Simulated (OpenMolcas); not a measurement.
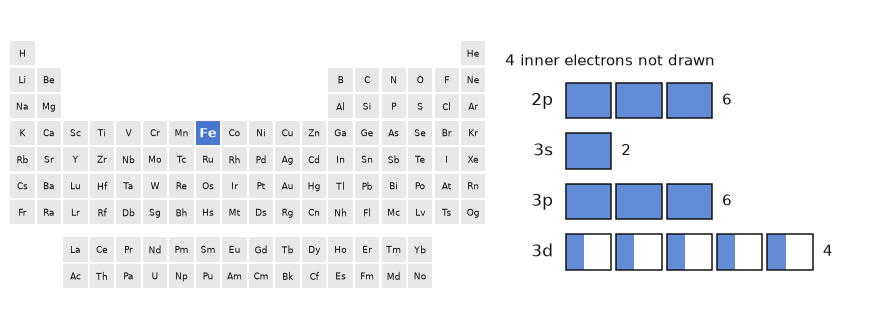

*Left, the place of iron in the periodic table; right, the outer shells of the leading configuration of the lowest level: a box for each of the 2l + 1 orbitals, shaded by the share of the shell that is filled, with the electron count at the right.*

**Run report: Fe⁴⁺, multiconfigurational calculation (part 1 of 2)**

System: Fe⁴⁺, among 6 point charges of −1.1 e at 2.02 Å, trigonal prism (D3h), axial distortion 1.08, whose field is part of the energies.
Method: state-averaged CASSCF, active space 4 electrons in the shell 3d, basis ANO-RCC-VDZP, DKH2 scalar Hamiltonian, spin-orbit coupling by RASSI with atomic mean-field integrals (OpenMolcas).

### Input
```
&GATEWAY
Coord
1

Fe 0.0 0.0 0.0
Basis=ANO-RCC-VDZP
Group=NoSym
NoMove
AngMom=0.0 0.0 0.0
AMFI
XField
6 Angstrom 0
1.613838 0.000000 1.214878 -1.100000
-0.806919 1.397624 1.214878 -1.100000
-0.806919 -1.397624 1.214878 -1.100000
1.613838 0.000000 -1.214878 -1.100000
-0.806919 1.397624 -1.214878 -1.100000
-0.806919 -1.397624 -1.214878 -1.100000
&SEWARD
&RASSCF
FileOrb=start.orb
Symmetry=1
Spin=5
nActEl=4 0 0
Inactive=9
Ras2=5
CIRoot=5 5 1
SDav=5
CIMx=300
Iter=120 100
PrWF=0.3
OrbListing=Nothing
MaxOrb=0
>>> COPY $Project.JobIph JOB001
&RASSCF
FileOrb=start.orb
Symmetry=1
Spin=3
nActEl=4 0 0
Inactive=9
Ras2=5
CIRoot=45 45 1
SDav=45
CIMx=300
Iter=120 100
PrWF=0.3
OrbListing=Nothing
MaxOrb=0
>>> COPY $Project.JobIph JOB002
&RASSCF
FileOrb=start.orb
Symmetry=1
Spin=1
nActEl=4 0 0
Inactive=9
Ras2=5
CIRoot=50 50 1
SDav=50
CIMx=300
Iter=120 100
PrWF=0.3
OrbListing=Nothing
MaxOrb=0
>>> COPY $Project.JobIph JOB003
&RASSI
NrOfJobIphs=3 5 45 50
1 2 3 4 5
1 2 3 4 5 6 7 8 9 10 11 12 13 14 15 16 17 18 19 20 21 22 23 24 25 26 27
28 29 30 31 32 33 34 35 36 37 38 39 40 41 42 43 44 45
1 2 3 4 5 6 7 8 9 10 11 12 13 14 15 16 17 18 19 20 21 22 23 24 25 26 27
28 29 30 31 32 33 34 35 36 37 38 39 40 41 42 43 44 45 46 47 48 49 50
IphNames
JOB001
JOB002
JOB003
EJob
SpinOrbit
DIPRint=1.0
SOCoupling=1000.0
Subsets=2
Property=9
'ANGMOM' 1 'ANGMOM' 2 'ANGMOM' 3 'MLTPL  1' 1 'MLTPL  1' 2 'MLTPL  1' 3
'AMFI' 1 'AMFI' 2 'AMFI' 3
SOProperty=3
'ANGMOM' 1 'ANGMOM' 2 'ANGMOM' 3
```

The file start.orb holds starting orbitals from an earlier step. A driver script formed the levels outside the program, from RASSI's spin-orbit matrix and the active-space energies, averaged over the components of each term or state.

Launched with:
```bash
OMP_NUM_THREADS=1 MOLCAS_MEM=1689 MOLCAS_PROJECT=a pymolcas a.inp > a.log  # once for each step of the input, in one work folder
```

### The program's output (extracts)
```
--- SEWARD ---
Basis set label: FE.ANO-RCC...5S4P2D1F.

      Electronic valence basis set:
      ------------------
      Associated Effective Charge  26.000000 au
      Associated Actual Charge     26.000000 au
      Nuclear Model: Point charge

      Shell  nPrim  nBasis  Cartesian Spherical Contaminant
         s      21       5        X
         p      15       4        X
         d      10       2                 X
         f       6       1                 X
                  Relativistic Douglas-Kroll-Hess integrals:
                    - DKH order of Hamiltonian: 2
                    - DKH order of Properties : 0
                  Atomic mean-field integrals
--- RASSCF ---
Wave function specifications:
      -----------------------------

      Number of closed shell electrons          18
      Number of electrons in active shells       4
      Max number of holes in RAS1 space          0
      Max nr of electrons in RAS3 space          0
      Number of inactive orbitals                9
      Number of active orbitals                  5
      Number of secondary orbitals              20
      Spin quantum number                      2.0
      State symmetry                             1
Orbital specifications:
      -----------------------

      Symmetry species                           1
                                                 a
      Frozen orbitals                            0
      Inactive orbitals                          9
      Active orbitals                            5
      RAS1 orbitals                              0
      RAS2 orbitals                              5
      RAS3 orbitals                              0
      Secondary orbitals                        20
      Deleted orbitals                           0
      Number of basis functions                 34
      Number of CSFs                             5
      Number of root(s) required                 5
      Iter CI   SX   CI       RASSCF       Energy    max ROT     max BLB   max BLB  Level Ln srch  Step   QN
          iter iter root      energy       change     param      element    value   shift minimum  type update
 Nr of preliminary CI iterations:   1
      Total energies have been shifted. Add                -1000.00 au
        1   1    7    0  -273.82353398    0.00E+00   2.31E-01*   9  22 1 -6.51E-01*  0.00   0.00    SX    NO
        2   1    6    0  -274.39680260   -5.73E-01* -2.34E-02    8  21 1  2.37E-01*  0.00   0.00    SX    NO
        3   1    6    0  -274.41263548   -1.58E-02* -2.04E-02    9  22 1 -3.59E-02*  0.00   0.00    SX    NO
        4   1    5    0  -274.41428518   -1.65E-03* -8.58E-03    8  21 1  2.23E-02*  0.00   0.00    SX    NO
        5   1    5    0  -274.41461300   -3.28E-04*  2.76E-03    9  22 1 -9.76E-03*  0.00   0.68    QN   YES
        6   1    4    0  -274.41470550   -9.25E-05* -5.85E-05    9  22 1 -1.03E-04*  0.00   1.02    QN   YES
        7   1    3    0  -274.41470553   -2.99E-08* -9.30E-06    7  14 1  8.94E-06   0.00   0.99    QN   YES
        8   1    3    0  -274.41470553   -2.25E-10  -2.24E-06   12  16 1  2.48E-06   0.00   0.82    QN   YES
      Convergence after  8 iterations
        9   1    3    0  -274.41470553   -2.59E-11  -2.24E-06    8  10 1 -7.57E-07   0.00   0.82    QN   YES
      Natural orbitals and occupation numbers for root  1
      sym 1:  -0.000000   1.000000   1.000000   1.000000   1.000000
      Natural orbitals and occupation numbers for root  2
      sym 1:   1.000000  -0.000000   1.000000   1.000000   1.000000
      Natural orbitals and occupation numbers for root  3
      sym 1:   1.000000   0.000000   1.000000   1.000000   1.000000
::    RASSCF root number  1 Total energy:  -1274.41684928
::    RASSCF root number  2 Total energy:  -1274.41684927
::    RASSCF root number  3 Total energy:  -1274.41396992
::    RASSCF root number  4 Total energy:  -1274.41292959
::    RASSCF root number  5 Total energy:  -1274.41292959
--- RASSCF ---
Wave function specifications:
      -----------------------------

      Number of closed shell electrons          18
      Number of electrons in active shells       4
      Max number of holes in RAS1 space          0
      Max nr of electrons in RAS3 space          0
      Number of inactive orbitals                9
      Number of active orbitals                  5
      Number of secondary orbitals              20
      Spin quantum number                      1.0
      State symmetry                             1
Orbital specifications:
      -----------------------

      Symmetry species                           1
                                                 a
      Frozen orbitals                            0
      Inactive orbitals                          9
      Active orbitals                            5
      RAS1 orbitals                              0
      RAS2 orbitals                              5
      RAS3 orbitals                              0
      Secondary orbitals                        20
      Deleted orbitals                           0
      Number of basis functions                 34
      Number of CSFs                            45
      Number of root(s) required                45
      Iter CI   SX   CI       RASSCF       Energy    max ROT     max BLB   max BLB  Level Ln srch  Step   QN
          iter iter root      energy       change     param      element    value   shift minimum  type update
 Nr of preliminary CI iterations:   1
      Total energies have been shifted. Add                -1000.00 au
        1   1    5    0  -274.22794691    0.00E+00  -1.38E-02   14  27 1 -1.72E-02*  0.00   0.00    SX    NO
        2   1    5    0  -274.22875894   -8.12E-04* -4.29E-03    9  22 1 -1.37E-02*  0.00   0.00    SX    NO
        3   1    5    0  -274.22885865   -9.97E-05*  2.11E-03    9  22 1  5.16E-03*  0.00   0.00    SX    NO
        4   1    5    0  -274.22887859   -1.99E-05*  9.47E-04    9  22 1 -2.43E-03*  0.00   0.00    SX    NO
        5   1    4    0  -274.22888272   -4.14E-06*  2.96E-04    9  22 1  1.10E-03*  0.00   0.69    QN   YES
        6   1    2    0  -274.22888380   -1.08E-06*  4.36E-07    9  22 1  1.05E-06   0.00   1.00    QN   YES
        7   1    2    0  -274.22888380   -1.59E-12   1.26E-07    8  14 1 -1.61E-07   0.00   0.87    QN   YES
      Convergence after  7 iterations
        8   1    2    0  -274.22888380   -2.50E-12   1.26E-07    7  21 1 -3.67E-08   0.00   0.87    QN   YES
      Natural orbitals and occupation numbers for root  1
      sym 1:   1.000000   0.500000   0.500000   0.999573   1.000427
      Natural orbitals and occupation numbers for root  2
      sym 1:   1.000000   0.500000   0.500000   1.000426   0.999573
      Natural orbitals and occupation numbers for root  3
      sym 1:   1.456373   0.832237   0.439577   0.439577   0.832237
::    RASSCF root number  1 Total energy:  -1274.29563933
::    RASSCF root number  2 Total energy:  -1274.29563933
::    RASSCF root number  3 Total energy:  -1274.29491768
::    RASSCF root number  4 Total energy:  -1274.29412261
::    RASSCF root number  5 Total energy:  -1274.29412261
::    RASSCF root number  6 Total energy:  -1274.29288413
::    RASSCF root number  7 Total energy:  -1274.29288413
::    RASSCF root number  8 Total energy:  -1274.29221938
::    RASSCF root number  9 Total energy:  -1274.29221781
::    RASSCF root number 10 Total energy:  -1274.29214760
::    RASSCF root number 11 Total energy:  -1274.29214760
::    RASSCF root number 12 Total energy:  -1274.28010121
::    RASSCF root number 13 Total energy:  -1274.28010121
::    RASSCF root number 14 Total energy:  -1274.27903429
::    RASSCF root number 15 Total energy:  -1274.27555151
::    RASSCF root number 16 Total energy:  -1274.27505278
::    RASSCF root number 17 Total energy:  -1274.27505278
::    RASSCF root number 18 Total energy:  -1274.27503856
::    RASSCF root number 19 Total energy:  -1274.27503172
::    RASSCF root number 20 Total energy:  -1274.27449654
::    RASSCF root number 21 Total energy:  -1274.27449654
::    RASSCF root number 22 Total energy:  -1274.26319330
::    RASSCF root number 23 Total energy:  -1274.26318646
::    RASSCF root number 24 Total energy:  -1274.26250263
::    RASSCF root number 25 Total energy:  -1274.26250262
::    RASSCF root number 26 Total energy:  -1274.26067203
::    RASSCF root number 27 Total energy:  -1274.26067203
::    RASSCF root number 28 Total energy:  -1274.26037258
::    RASSCF root number 29 Total energy:  -1274.26007354
::    RASSCF root number 30 Total energy:  -1274.26007354
--- RASSCF ---
Wave function specifications:
      -----------------------------

      Number of closed shell electrons          18
      Number of electrons in active shells       4
      Max number of holes in RAS1 space          0
      Max nr of electrons in RAS3 space          0
      Number of inactive orbitals                9
      Number of active orbitals                  5
      Number of secondary orbitals              20
      Spin quantum number                      0.0
      State symmetry                             1
Orbital specifications:
      -----------------------

      Symmetry species                           1
                                                 a
      Frozen orbitals                            0
      Inactive orbitals                          9
      Active orbitals                            5
      RAS1 orbitals                              0
      RAS2 orbitals                              5
      RAS3 orbitals                              0
      Secondary orbitals                        20
      Deleted orbitals                           0
      Number of basis functions                 34
      Number of CSFs                            50
      Number of root(s) required                50
      Iter CI   SX   CI       RASSCF       Energy    max ROT     max BLB   max BLB  Level Ln srch  Step   QN
          iter iter root      energy       change     param      element    value   shift minimum  type update
 Nr of preliminary CI iterations:   1
      Total energies have been shifted. Add                -1000.00 au
        1   1    5    0  -274.13644848    0.00E+00  -6.22E-03   14  27 1 -7.80E-03*  0.00   0.00    SX    NO
        2   1    5    0  -274.13666025   -2.12E-04* -1.88E-03    9  22 1 -7.03E-03*  0.00   0.00    SX    NO
        3   1    5    0  -274.13668531   -2.51E-05* -9.26E-04    9  22 1  2.57E-03*  0.00   0.00    SX    NO
        4   1    4    0  -274.13669022   -4.91E-06*  4.09E-04    9  22 1 -1.21E-03*  0.00   0.00    SX    NO
        5   1    4    0  -274.13669122   -9.96E-07* -1.28E-04    9  22 1  5.40E-04*  0.00   0.69    QN   YES
        6   1    2    0  -274.13669147   -2.53E-07*  1.00E-07    4  20 1 -2.54E-07   0.00   1.00    QN   YES
        7   1    2    0  -274.13669147   -2.05E-12   3.59E-08   10  16 1  3.20E-08   0.00   1.00    QN   YES
      Convergence after  7 iterations
        8   1    2    0  -274.13669147    5.68E-12   3.59E-08   10  16 1 -8.18E-09   0.00   1.00    QN   YES
      Natural orbitals and occupation numbers for root  1
      sym 1:   1.582776   0.234181   0.233682   0.974681   0.974681
      Natural orbitals and occupation numbers for root  2
      sym 1:   1.582776   0.233682   0.234181   0.974680   0.974681
      Natural orbitals and occupation numbers for root  3
      sym 1:   1.000000   0.500000   0.500000   0.999738   1.000262
::    RASSCF root number  1 Total energy:  -1274.23605382
::    RASSCF root number  2 Total energy:  -1274.23605382
::    RASSCF root number  3 Total energy:  -1274.23507845
::    RASSCF root number  4 Total energy:  -1274.23507845
::    RASSCF root number  5 Total energy:  -1274.23415327
::    RASSCF root number  6 Total energy:  -1274.23414737
::    RASSCF root number  7 Total energy:  -1274.23201885
::    RASSCF root number  8 Total energy:  -1274.23201885
::    RASSCF root number  9 Total energy:  -1274.23197464
::    RASSCF root number 10 Total energy:  -1274.23197464
::    RASSCF root number 11 Total energy:  -1274.23078074
::    RASSCF root number 12 Total energy:  -1274.23078073
::    RASSCF root number 13 Total energy:  -1274.23064106
::    RASSCF root number 14 Total energy:  -1274.22530871
::    RASSCF root number 15 Total energy:  -1274.22427597
::    RASSCF root number 16 Total energy:  -1274.22427597
::    RASSCF root number 17 Total energy:  -1274.22314885
::    RASSCF root number 18 Total energy:  -1274.22314885
::    RASSCF root number 19 Total energy:  -1274.22171277
::    RASSCF root number 20 Total energy:  -1274.22171277
::    RASSCF root number 21 Total energy:  -1274.21985575
::    RASSCF root number 22 Total energy:  -1274.21984905
::    RASSCF root number 23 Total energy:  -1274.19121508
::    RASSCF root number 24 Total energy:  -1274.17701694
::    RASSCF root number 25 Total energy:  -1274.17701694
::    RASSCF root number 26 Total energy:  -1274.17637494
::    RASSCF root number 27 Total energy:  -1274.17637494
::    RASSCF root number 28 Total energy:  -1274.17207092
::    RASSCF root number 29 Total energy:  -1274.13971318
::    RASSCF root number 30 Total energy:  -1274.13970637
```

(Continued in part 2.) Outcome of the run: converged.

The OpenMolcas run behind this needed 20 s of wall time on one thread (processor not recorded).
